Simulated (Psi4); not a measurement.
# AsH3 (arsine): BLYP/cc-pVTZ

Aim: the vertical ionisation energy of AsH3 (arsine) at BLYP/cc-pVTZ, from 2 runs. 

The results are computed with Psi4 1.11.

**Experimental background.**

NIST CCCBDB quotes, for the gas: dipole moment 0.2 D.

The results are compared with them further down.

## 1. Starting point

AsH3: 4 atoms, total charge 0, spin state singlet. As SMILES, `[AsH3]`. The coordinates come from a PBE0-D4/def2-TZVP relaxation.

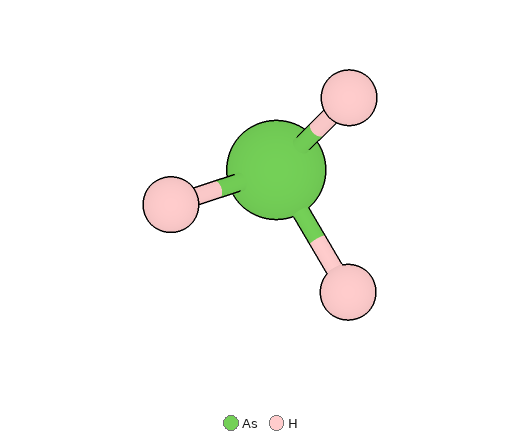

Viewed from a chosen angle; arsenic green, hydrogen pink.

## 2. Energy and forces at BLYP/cc-pVTZ

File input.json:

```json
{
  "schema_name": "qcschema_input",
  "schema_version": 1,
  "molecule": {
    "schema_name": "qcschema_molecule",
    "schema_version": 2,
    "symbols": ["As", "H", "H", "H"],
    "geometry": [-0.4078029, 0.92143046, -0.65384524, 0.66121517, 1.19109438, 2.00197586, -2.0182275, -1.33320178, 0.11546227, 1.76481523, -0.77951203, -1.46359288],
    "molecular_charge": 0,
    "molecular_multiplicity": 1,
    "fix_symmetry": "c1",
    "fix_com": true,
    "fix_orientation": true
  },
  "driver": "gradient",
  "model": {
    "method": "blyp",
    "basis": "cc-pVTZ"
  },
  "keywords": {
    "puream": true,
    "e_convergence": 1e-09,
    "d_convergence": 1e-08,
    "scf_type": "pk",
    "dft_radial_points": 99,
    "dft_spherical_points": 590,
    "scf_properties": ["LOWDIN_CHARGES", "QUADRUPOLE", "MULLIKEN_CHARGES"]
  }
}
```

Command:

```console
psi4 --qcschema input.json -n 1 --memory 1600MB
```

stdout (excerpt; [...] marks lines left out):

```text
[...]
  Running in c1 symmetry.
[...]
  Nuclear repulsion =   35.153177912119602
[...]
  Multiplicity = 1
[...]
  Nalpha       = 18
  Nbeta        = 18
[...]
    Number of basis functions: 85
[...]
   @RKS iter   1: -2236.58208852344296   -1.77795e+00   2.55422e-02 ADIIS/DIIS
[...]
   @RKS iter   9: -2237.74497355229823   -3.95630e-11   8.77960e-09 DIIS
[...]
    Orbital Energies [Eh]
    ---------------------
    Doubly Occupied:
       1A   -424.250406     2A    -53.223942     3A    -47.616685
       4A    -47.616685     5A    -47.615268     6A     -6.722962
       7A     -4.829770     8A     -4.829770     9A     -4.825081
      10A     -1.509031    11A     -1.509031    12A     -1.505608
      13A     -1.505608    14A     -1.503615    15A     -0.576665
      16A     -0.325213    17A     -0.325209    18A     -0.243150
[...]
  @RKS Final Energy: -2237.74497355229823
   => Energetics <=
    Nuclear Repulsion Energy =             35.1531779121196024
    One-Electron Energy =               -3185.5763739384519795
    Two-Electron Energy =                 996.8226926959010825
    DFT Exchange-Correlation Energy =     -84.1444702218667970
    Empirical Dispersion Energy =           0.0000000000000000
    VV10 Nonlocal Energy =                  0.0000000000000000
    Total Energy =                      -2237.7449735522982337
[...]
 Multipole Moments:
 ------------------------------------------------------------------------------------
     Multipole            Electronic (a.u.)      Nuclear  (a.u.)        Total (a.u.)
 ------------------------------------------------------------------------------------
 L = 1.  Multiply by 2.5417464519 to convert [e a0] to [Debye]
 Dipole X            :         13.0813919          -13.0496928            0.0316991
 Dipole Y            :        -29.5572543           29.4855857           -0.0716686
 Dipole Z            :         20.9738998          -20.9230477            0.0508522
 Magnitude           :                                                    0.0934193
 L = 2.  Multiply by 1.3450342976 to convert [e a0^2] to [Debye ang]
 Quadrupole XX       :        -28.1071677           13.1130263          -14.9941413
 Quadrupole XY       :         10.7134751          -10.2975670            0.4159082
[...]
  Mulliken Charges: (a.u.)
   Center  Symbol    Alpha    Beta     Spin     Total
       1    AS    16.46426 16.46426  0.00000  0.07149
       2     H     0.51191  0.51191  0.00000 -0.02383
       3     H     0.51191  0.51191  0.00000 -0.02382
       4     H     0.51192  0.51192  0.00000 -0.02383
   Total alpha = 18.00000, Total beta = 18.00000, Total charge = -0.00000
  Lowdin Charges: (a.u.)
   Center  Symbol    Alpha    Beta     Spin     Total
       1    AS    16.35479 16.35479  0.00000  0.29042
       2     H     0.54840  0.54840  0.00000 -0.09681
[...]
  -Total Gradient:
     Atom            X                  Y                   Z
    ------   -----------------  -----------------  -----------------
       1        0.003218240556    -0.007295571586     0.005178503150
       2       -0.001989167105    -0.000171469766    -0.004822822568
       3        0.002668770337     0.004219664095    -0.001547659328
       4       -0.003897770816     0.003247270207     0.001192057916
[...]
```

The result, in JSON:

```text
{
 "driver": "gradient",
 "model": {
  "method": "blyp",
  "basis": "cc-pVTZ"
 },
 "success": true,
 "return_result": [0.0032182405562544564, -0.007295571585624161, 0.005178503150111036, -0.001989167105444778, -0.00017146976565703478, -0.0048228225676897885, 0.002668770337329207, 0.004219664094689601, -0.0015476593275190395, -0.0038977708155811946, 0.0032472702072829374, 0.0011920579163280237],
 "properties": {
  "calcinfo_nbasis": 85,
  "calcinfo_nmo": 85,
  "calcinfo_nalpha": 18,
  "calcinfo_nbeta": 18,
  "calcinfo_natom": 4,
  "nuclear_repulsion_energy": 35.1531779121196,
  "return_energy": -2237.7449735522982,
  "return_gradient": [0.0032182405562544564, -0.007295571585624161, 0.005178503150111036, -0.001989167105444778, -0.00017146976565703478, -0.0048228225676897885, 0.002668770337329207, 0.004219664094689601, -0.0015476593275190395, -0.0038977708155811946, 0.0032472702072829374, 0.0011920579163280237],
  "scf_one_electron_energy": -3185.576373938452,
  "scf_two_electron_energy": 996.8226926959011,
  "scf_xc_energy": -84.1444702218668,
  "scf_dipole_moment": [0.031699056876298926, -0.07166859932303282, 0.05085217030961431],
  "scf_total_energy": -2237.7449735522982,
  "scf_total_gradient": [0.0032182405562544564, -0.007295571585624161, 0.005178503150111036, -0.001989167105444778, -0.00017146976565703478, -0.0048228225676897885, 0.002668770337329207, 0.004219664094689601, -0.0015476593275190395, -0.0038977708155811946, 0.0032472702072829374, 0.0011920579163280237],
  "scf_iterations": 9
 }
}
```

Wall time 1.9 min (1 thread of AMD EPYC, shared host); peak memory 1.7 GiB.

## 3. The doublet cation, same level

File calc.py:

```python
import psi4

psi4.set_memory(1600000000)
psi4.set_num_threads(1)
psi4.core.set_output_file('run.log', False)

mol = psi4.geometry("""
1 2
As    -0.215800     0.487600    -0.346000
H      0.349900     0.630300     1.059400
H     -1.068000    -0.705500     0.061100
H      0.933900    -0.412500    -0.774500
symmetry c1
""")

psi4.set_options({
    'basis': 'cc-pVTZ',
    'reference': 'uks',
    'puream': True,
    'e_convergence': 1e-09,
    'd_convergence': 1e-08,
    'scf_type': 'pk',
    'dft_radial_points': 99,
    'dft_spherical_points': 590,
    'maxiter': 100,
})

e, wfn = psi4.gradient("blyp", return_wfn=True)
psi4.oeprop(wfn, "DIPOLE", "MULLIKEN_CHARGES", "QUADRUPOLE", title="BLYP")
print('gradient / Eh bohr^-1')
print(e.np.round(6))
print(f'energy = {wfn.energy():.10f} Eh')
```

Command:

```console
python calc.py
```

run.log (excerpt; [...] marks lines left out):

```text
[...]
  Running in c1 symmetry.
[...]
  Nuclear repulsion =   35.153177936618192
[...]
  Multiplicity = 2
[...]
  Nalpha       = 18
  Nbeta        = 17
[...]
    Number of basis functions: 85
[...]
   @UKS iter   1: -2236.47779283038062   -1.67365e+00   2.37285e-02 DIIS/ADIIS
[...]
   @UKS iter  10: -2237.36407946059126   -1.59162e-11   7.19005e-09 DIIS
[...]
   @S^2 Observed:                7.511908089E-01
[...]
  @UKS Final Energy: -2237.36407946059126
   => Energetics <=
    Nuclear Repulsion Energy =             35.1531779366181922
    One-Electron Energy =               -3173.8571935082482014
    Two-Electron Energy =                 985.2054373593090304
    DFT Exchange-Correlation Energy =     -83.8655012482704905
    Empirical Dispersion Energy =           0.0000000000000000
    VV10 Nonlocal Energy =                  0.0000000000000000
    Total Energy =                      -2237.3640794605912561
[...]
  -Total Gradient:
     Atom            X                  Y                   Z
    ------   -----------------  -----------------  -----------------
       1       -0.016530134740     0.037329108442    -0.026484853948
       2        0.001935871558    -0.022626821537    -0.003294922549
       3        0.020150763405    -0.005464240099     0.009525302290
       4       -0.005556531420    -0.009237955311     0.020254431127
[...]
 Multipole Moments:
 ------------------------------------------------------------------------------------
     Multipole            Electronic (a.u.)      Nuclear  (a.u.)        Total (a.u.)
 ------------------------------------------------------------------------------------
 L = 1.  Multiply by 2.5417464519 to convert [e a0] to [Debye]
 Dipole X            :         -0.7873882            0.8719188            0.0845306
 Dipole Y            :          1.7792069           -1.9702011           -0.1909941
 Dipole Z            :         -1.2624660            1.3979791            0.1355131
 Magnitude           :                                                    0.2489739
 L = 2.  Multiply by 1.3450342976 to convert [e a0^2] to [Debye ang]
 Quadrupole XX       :        -19.6269560            8.4037419          -11.2232142
 Quadrupole XY       :         -0.4992974            0.3429881           -0.1563094
[...]
```

Standard output:

```text
gradient / Eh bohr^-1
[[-0.01653   0.037329 -0.026485]
 [ 0.001936 -0.022627 -0.003295]
 [ 0.020151 -0.005464  0.009525]
 [-0.005557 -0.009238  0.020254]]
energy = -2237.3640794606 Eh
```

Run time: 2.1 min. Hardware: 1 thread of AMD EPYC, shared host; peak memory 1.7 GiB.

## 4. Outcome

Level: BLYP/cc-pVTZ.

| quantity | value |
| --- | --- |
| singlet AsH3: total energy | -2237.74497 Eh |
| singlet AsH3: dipole moment | 0.24 D |
| singlet AsH3: HOMO energy | -6.62 eV |
| singlet AsH3: LUMO energy | -0.23 eV |
| singlet AsH3: HOMO–LUMO gap | 6.39 eV |
| singlet AsH3: largest force on an atom | 0.489 eV/Å |
| doublet cation: total energy | -2237.36408 Eh |
| doublet cation: HOMO energy (highest over α and β) | -15.47 eV |
| doublet cation: LUMO energy (lowest over α and β) | -14.15 eV |
| doublet cation: ⟨S²⟩ | 0.751 |
| doublet cation: largest force on an atom | 2.502 eV/Å |
| vertical ionisation energy (to the doublet cation) | 10.365 eV |

In words: The vertical ionisation energy comes to 10.36 eV (239 kcal/mol). The largest force (singlet AsH3) is 0.49 eV/Å: the shape isn't a stationary point for this species at this level. −ε(HOMO) before ionisation, 6.62 eV, is 3.75 eV below this ionisation energy. At BLYP/cc-pVTZ: Experiment gives 0.20 D for the dipole moment (NIST CCCBDB), so the computed value is 0.04 D (19 %) too high. Mulliken charges (doublet cation) run from +0.14 on H2 to +0.59 on As1; they depend strongly on the basis.
